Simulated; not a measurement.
# Ag (Fm-3m, 1 atom in the cell): phonons and vibrational spectra, part 2 of 2

How does Ag (Fm-3m, 1 atom in the cell) vibrate, and is this structure a minimum?

DFT PBEsol, scalar-relativistic, plane waves, PAW.

So far. Step 3 (Tight relaxation): The forces vanish by symmetry and the pressure is 0.000 GPa, within the tolerances set. The cell now holds 16.65 Å³/atom. The relaxed cell has a = 4.054 Å (conventional setting).

### Step 4. The dispersion

Stability and thermal properties need the whole zone. Linear response on a 4×4×4 q mesh gives force constants as far as a supercell of that size would.

File input.yaml:

```yaml
crystal:
  lattice:
    - [0.0, 2.0267746636, 2.0267746636]
    - [2.0267746636, 0.0, 2.0267746636]
    - [2.0267746636, 2.0267746636, 0.0]
  atoms:
    - { symbol: Ag, position: [0.0, 0.0, 0.0] }
kpoints:
  mp_grid: { grid: [24, 24, 24] }
hamiltonian:
  xc: pbesol
scf:
  occupations: { method: methfessel_paxton, width: 0.2 }
output:
  eigenvalues: true
phonons:
  method: dfpt
  qmesh: [4, 4, 4]
  temperatures: { t_max: 1000, t_step: 50 }
  qpath:
    path:
      - [[0.0, 0.0, 0.0], [0.5, 0.0, 0.5], [0.625, 0.25, 0.625]]
      - [[0.375, 0.375, 0.75], [0.0, 0.0, 0.0], [0.5, 0.5, 0.5], [0.5, 0.25, 0.75], [0.5, 0.0, 0.5]]
    npoints: 10
```

Run with:

```console
> dft run input.yaml --threads 4 --pin off --max-ram 7168MiB --backend cpu --events-out ev --progress --plain --runs-dir out
```

Numbers of over 12 decimals in the logs are rounded to 6 here.

The program printed:

```text
[...]
Crystal: 1 atoms, lattice volume = 16.651 Å³
Basis set: ecut = 420 eV, 331 PW (Γ), exchange–correlation on 40×40×40 points (8 copies of the dense FFT grid, shifted against one another)
Bands: 14, of which v1, the nominal top of the filled ones, is band 10 counted from 1 (9 counted from 0)
Symmetry: 48 space group operations
k-points: 413 of 13824
[...]
SCF iter   1: F=—  HF=-7522.254256 eV  |F-HF|=—  |Δ(HF+E_count)|=         —  Δρ=1.01e-2  dr2=1.56e-2  ethr=1.77e-3  ⟨swp⟩=4.1  Hψ=27443  notcnv=0
[...]
SCF iter   7: F=-7522.249473 eV  HF=-7522.249473 eV  |F-HF|=4.55e-12  |Δ(HF+E_count)|=  3.64e-12  S|Δr|=    0.00e0  Δρ=1.90e-8  dr2=2.35e-14  ethr=1.00e-12  ⟨swp⟩=5.9  Hψ=22400  notcnv=0
SCF 1 converged in 7 iterations: F = -7522.249473 eV  dr2 = 2.35e-14
[...]
NSCF: frozen V_eff on 413 k-points
[...]
DFPT response loops at q = (0, 0, 0) (fractional): preconditioner auto → Kerker (q_TF=auto, 2.789 Å⁻¹) (partly filled bands, converged f_vac=0.000); β = 1.00, the filter's whole step (`scf.mixing.beta` (0.50) is not read by the response loops under this deck's `scf.mixing.preconditioner`; to damp them name `kerker` or `kerker_dos`, under which they read `scf.mixing.beta`, and type it under 1.00, their step now; both keys bind the ground state too); Broyden in place of MSR1
[...]
phonons.qmesh, q = [0.0000, 0.2500, -0.5000]: its response loops start from zero, take more passes and end by a threshold: the memory limit or budget leaves too little room for the subspace of the ground state's own states beside the solves, or none could be made (phonons.method)
[...]
SCF converged after 7 iterations
[...]
Free energy (F): -7522.249473 eV
[...]
Internal energy: -7522.249940 eV  (E = F + TS)
E sigma→0 (E₀):  -7522.249590 eV
Entropy (-TS):   0.000468 eV (0.468 meV/atom)
Fermi energy:    17.736014 eV
[...]
--- Band table (eV; the first three rows and the last of 413) ---
  k-point 0: bands = [... 6 lower, 12.8746, 12.8746, 13.9713, 13.9713, 33.5892, 37.3066, 37.3066, 37.3066]
  k-point 1: bands = [... 6 lower, 12.8908, 12.8908, 13.9647, 13.9647, 33.6115, 36.8199, 37.3372, 37.3372]
  k-point 2: bands = [... 6 lower, 12.9358, 12.9358, 13.9486, 13.9486, 33.6185, 35.7584, 37.4215, 37.4215]
  k-point 412: bands = [... 6 lower, 12.5713, 13.9702, 15.0276, 23.7232, 23.7232, 24.8130, 26.0168, 40.4062]
--- Phonons (Γ-DFPT): 1 representative perturbation + reference (Σ response iterations 3) ---
  ASR residual: 9.063e-5 → 0.000e0 eV/Å²; symmetrization residual: 1.607e-11 eV/Å²
  ASR residual per site (eV/Å²): 9.06e-5
  Γ frequencies (cm⁻¹): 0.00 0.00 0.00
--- Phonons (arbitrary-q DFPT): 8 irreducible q on the 4×4×4 mesh ---
  q = [0.0000, 0.0000, 0.0000] (star 1, of the zone-centre solve; hermiticity 1.04e-8, symmetrization 1.77e-7): -0.00 -0.00 -0.00
  q = [0.0000, 0.0000, 0.2500] (star 8, 1 solved perturbation on 7200 of 13824 k-point pairs; hermiticity 4.87e-10, symmetrization 2.44e-10): 54.21 54.21 130.03
[...]
q = [0.0000, 0.2500, 0.2500] (star 6, 2 solved perturbations in 5784 linear systems a pass and spin channel, the states on 3756 of 13824 k-point pairs; hermiticity 2.33e-13, symmetrization 6.04e-13): 82.69 82.69 130.67
[...]
sum rule: each row above includes the acoustic sum rule's correction from the zone centre's row sums; it moved no ω² by more than (0.48 cm⁻¹)²
  mesh force constants: q→R imaginary residual 0.00e0; ASR residual 9.063e-5 → 0.000e0 eV/Å²; symmetrization residual 5.329e-15 eV/Å²
  interpolated dispersion: 62 rows × 3 modes
  density of states and harmonic sums: on the 28×28×28 q-mesh, interpolated from the force constants of a 4×4×4 supercell (no non-analytic term)
  largest difference from the sums on the solved wave vectors: F 1.26e-2 eV, S 1.66e-5 and C_V 4.03e-6 eV/K
  zero-point energy: 0.021440 eV/cell   skipped modes (ω ≤ 0): 3   left out of the sums: 4.56e-5 of the cell's modes: C_V's classical limit lies that fraction below 3 k_B per atom; for a crystal, a wire or a layer, F and S can be off by more, and a phonons.interpolated_qmesh denser along its periods is the remedy for the sampling
```

It took 5.3 min on 4 threads of Arm Neoverse V2, shared host; peak memory 4.7 GiB.

In the SCF lines HF is the Harris–Foulkes energy and dr2 the Hartree energy of the density residual, in eV; the loop may stop once dr2 is under the threshold and the program's other checks hold. Hψ counts applications of the Hamiltonian.

This step gave:

```
sum-rule residual before enforcement                    : 9.06e-5 eV/Å²
lowest frequency on the path                            : 0 cm⁻¹
highest frequency on the path or at a solved wavevector : 178.9 cm⁻¹
mean frequency                                          : 115.3 cm⁻¹
Debye temperature (second moment)                       : 224 K
logarithmic mean frequency                              : 108.9 cm⁻¹
lowest mode on the q mesh (acoustic modes at Γ apart)   : 54.21 cm⁻¹
zero-point energy per atom                              : 21.44 meV
heat capacity at 300 K                                  : 24.26 J/(mol atoms K)
vibrational entropy at 300 K                            : 41.50 J/(mol atoms K)
```

Frequencies (cm⁻¹) solved at each irreducible wavevector; negative means imaginary. Frequencies by wavevector, by row:

```tsv
q in reciprocal lattice units	star	mode 1	mode 2	mode 3
0 0 0	1	0	0	0
0 0 0.25	8	54.2	54.2	130
0 0 -0.5	4	78.9	78.9	178.9
0 0.25 0.25	6	82.7	82.7	130.7
0 0.25 -0.5	24	99.2	116.6	165
0 0.25 -0.25	12	77.6	118.1	154.2
0 -0.5 -0.5	3	117.8	117.8	176
0.25 -0.5 -0.25	6	113.9	146.8	146.8
```

Interpolated from a 4×4×4 q mesh. The phonon branches at the labelled points (cm⁻¹):

```tsv
point	branch 1	branch 2	branch 3
Γ	0	0	0
X	118	118	176
U	106	138	160
jump to K	106	138	160
Γ	0	0	0
L	79	79	179
W	114	147	147
X	118	118	176
```

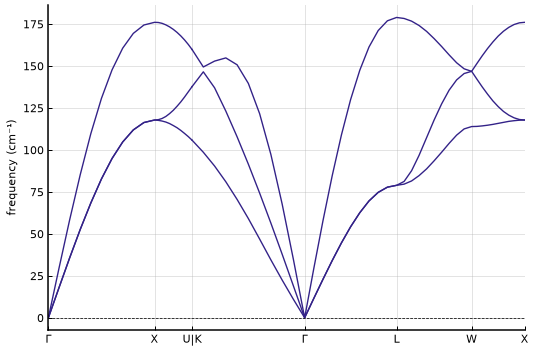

Phonon branches along the path.

The phonon density of states has structure finer than the step of the table below, so its rows give means over 20 cm⁻¹, whole bins alone (the curve runs from 1 to 179 cm⁻¹). Peaks (cm⁻¹: height): 111.0: 0.0345, 163.0: 0.0471.

Tetrahedra on a 28×28×28 mesh, mean over bins of 2 cm-1. Interpolated from a 4×4×4 q mesh. Phonon density of states against wavenumber; means over each step:

```tsv
wavenumber (cm⁻¹)	phonon density of states (1/cm⁻¹/cell)
20	9.6e-4
40	0.00376
60	0.00961
80	0.0252
100	0.0331
120	0.0243
140	0.0143
160	0.0337
```

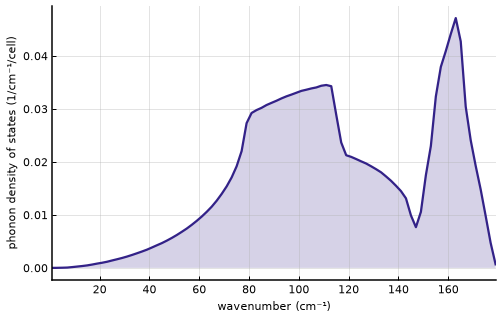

Phonon density of states against wavenumber.

Second derivatives of the energy by pair, one row for each kind of neighbour of each atom listed. Each entry sums the pair over the periodic images of the supercell that the q mesh stands for, and in a polar crystal it holds the long-range dipole part too. Force constants by pair, by row:

```tsv
atom	neighbour	distance (Å)	third of the trace (eV/Å²)	along the pair's line (eV/Å²)
Ag1	itself	0	5.782	–
Ag1	Ag	2.866	-0.4565	-1.625
Ag1	Ag	4.054	-0.006	-0.0647
Ag1	Ag	4.965	-0.0166	-0.0491
Ag1	Ag	5.733	0.0108	0.0254
Ag1	Ag	6.409	0.0044	0.0095
Ag1	Ag	7.021	0.0049	0.0049
```

Harmonic thermodynamic functions per atom, from the density of states. Interpolated from a 4×4×4 q mesh. Thermodynamic functions, by row:

```tsv
T (K)	F_vib (meV/atom)	S (J/mol-atom/K)	C_V (J/mol-atom/K)
0	21.44	0	0
50	20.58	5.624	11.27
100	14.74	16.61	19.73
200	-11.04	31.81	23.45
300	-49.34	41.5	24.26
400	-96.16	48.53	24.55
500	-149.4	54.02	24.69
600	-207.8	58.53	24.77
700	-270.5	62.35	24.82
800	-336.9	65.67	24.84
900	-406.5	68.6	24.86
1000	-479	71.22	24.88
```

Harmonic mean-square displacement, third of the trace. Interpolated from a 4×4×4 q mesh. Mean square displacements, by row:

```tsv
T (K)	Ag1 U_eq (Å²)
0	0.00155
100	0.00305
300	0.00821
600	0.01623
```

Symmetry leaves 8 wavevectors to solve. The lowest mode among them, the acoustic zeros apart, lies at q = (0, 0, 0.25) and is real, 54.2 cm⁻¹.

### Step 5. Results

| Quantity | Value |
| --- | --- |
| space group after relaxation (within 0.01 Å) | Fm-3m |
| volume per atom | 16.7 Å³ |
| electronic character | no gap on this mesh |
| lowest mode on the q mesh (acoustic modes at Γ apart) | 54.2 cm⁻¹ |
| highest frequency on the path or at a solved wavevector | 179 cm⁻¹ |
| zero-point energy per atom | 21.4 meV |
| heat capacity at 300 K | 24.3 J/(mol atoms K) |
| vibrational entropy at 300 K | 41.5 J/(mol atoms K) |
| Debye temperature (second moment) | 224 K |
| imaginary modes on the 4×4×4 q mesh | none |

In words: The structure is a minimum as far as tested: no mode is imaginary at the 8 irreducible wavevectors of the 4×4×4 mesh, and the softest away from the acoustic zeros lies at 54 cm⁻¹. With no gap, or one that is small against the smearing, the frequencies hang on the k mesh and the smearing, most of all near Kohn anomalies. These are harmonic frequencies at zero temperature: anharmonic shifts, linewidths and thermal expansion are left out.

[Logs are printed without paths, hosts, clocks, repeated set-up lines and the standing remarks that a program may print on its own settings, such as how far it seeks lower states.]

[Hosts, paths, dates, database ids (printed as entryN), source tags and the programs' standing remarks are cut or masked in the printed files.]
